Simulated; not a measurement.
**HBr (singlet): correlated methods under varied settings at distance Br1–H2 = 1.108 Å**

What do other methods and options give for HBr (singlet) at this geometry, and how long do they take?

Method: the settings change from run to run; program: unnamed code, Gaussian basis.

16 further runs of the same task are left out: 13 that didn't finish, 3 set aside as unsound or not needed.

## 1. What is computed

The geometry derives from a PBE0/def2-TZVP stationary point (not a proven minimum). One bond is set to the value named and the two fragments are kept rigid. No spin-orbit coupling is included. The filled d shell of Br may be among the frozen orbitals whatever the setting's name suggests; the logs give the count.

2 atoms, charge 0, spin multiplicity 1.

Atoms are counted from 1 here; the program's logs count them from 0.

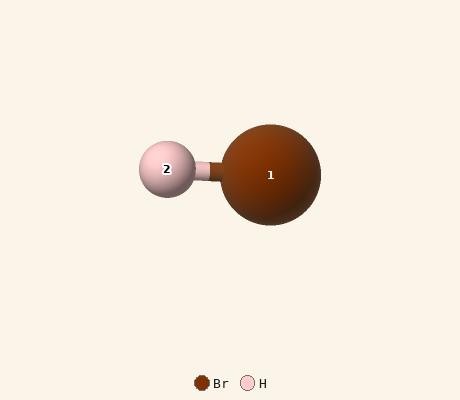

The geometry (bromine brown, hydrogen pink); atoms are numbered from 1 in the order of the file.

## 2. CCSD(T) on RHF/aug-cc-pVDZ

File in.yaml:

```yaml
crystal:
  periodic: [false, false, false]
  atoms:
    - {symbol: Br, position_ang: [0.000000, 0.000000, 0.000000]}
    - {symbol: H, position_ang: [0.000000, 0.000000, 1.108000]}
basis:
  gaussian: {orbitals: aug-cc-pVDZ, point_charges: [{charge: 1.00, position_ang: [4.748, 0.019, -0.557]}]}
magnetization: {spin_polarized: false}
correlation: {method: ccsd_t, electrons: valence}
scf: {lower_state_search: full}
```

Command:

```bash
$ dft run in.yaml --threads 1 --pin off --events-out ev --progress --plain --max-ram 2393MiB
```

What it wrote (excerpt; [...] marks lines left out):

```text
Functional definition: HF
  name "HF"
  cite "Fock, Z. Phys. 61, 126 (1930) doi:10.1007/BF01340294"
  parent pbe
[...]
478 factors; integrals over basis functions are off by at most 2.5e-4 eV
[...]
mean field -70011.98621567 eV, -2572.8930375973 hartree, gradient 1.5e-6 eV, S^2 0.000000; 0 other end points of the search recorded, 0 dependent functions left out
9 core orbitals not correlated: weight in the atoms' cores, before any rotation towards them, 1.000 or more for the frozen orbitals, at most 0.000 for the correlated occupied ones
reference -70011.98621567 eV, -2572.8930375973 hartree; 9, 9 occupied and 27, 27 virtual orbitals, 478 factors
second order -4.05723844 eV of doubles, -0.00000000 eV of singles
cycle   1  -4.32880639 eV  change   -2.7e-1 eV  update   3.4e-2
[...]
cycle   7  -4.41463772 eV  change   -6.0e-6 eV  update   7.4e-6
perturbative correction -0.09426241 eV, -0.0034640798 hartree
Total energy: -70016.49511580 eV, -2573.0587366208 hartree
```

It took 0.72 s on 1 thread of Arm Neoverse V1, shared host.

From the report: correlation -4.5089 eV; T1 0.004; largest double amplitude 0.04.

## 3. HF/cc-pVDZ

File in.yaml:

```yaml
crystal:
  periodic: [false, false, false]
  atoms:
    - {symbol: Br, position_ang: [0.000000, 0.000000, 0.000000]}
    - {symbol: H, position_ang: [0.000000, 0.000000, 1.108000]}
basis:
  gaussian: {orbitals: cc-pVDZ, point_charges: [{charge: 0.50, position_ang: [3.663, -0.778, 0.103]}]}
magnetization: {spin_polarized: false}
hamiltonian: {xc: hf}
output: {forces: true, orbitals: {seedname: orbitals}}
```

The command is unchanged.

What it wrote (excerpt; [...] marks lines left out):

```text
Functional definition: HF
  name "HF"
  cite "Fock, Z. Phys. 61, 126 (1930) doi:10.1007/BF01340294"
  parent pbe
[...]
359 factors; integrals over basis functions are off by at most 4.7e-4 eV
[...]
mean field -70011.83877487 eV, -2572.8876192476 hartree, gradient 4.3e-5 eV, S^2 0.000000; 0 other end points of the search recorded, 0 dependent functions left out
[...]
reference -70011.83877487 eV, -2572.8876192476 hartree; 18, 18 occupied and 14, 14 virtual orbitals, 359 factors
Total energy: -70011.83877487 eV, -2572.8876192476 hartree
Atom 0 at     0.000000     0.000000     0.000000 Å, force     0.143364    -0.030450   -19.661108 eV/Å
Atom 1 at     0.000000     0.000000     1.108000 Å, force    -0.094981     0.020173    19.691199 eV/Å
Dipole moment:    -0.051873     0.011017     0.207914 e Å
```

It took 0.39 s on 1 thread of Arm Neoverse V1, shared host.

(Continued in part 2 of 3.)
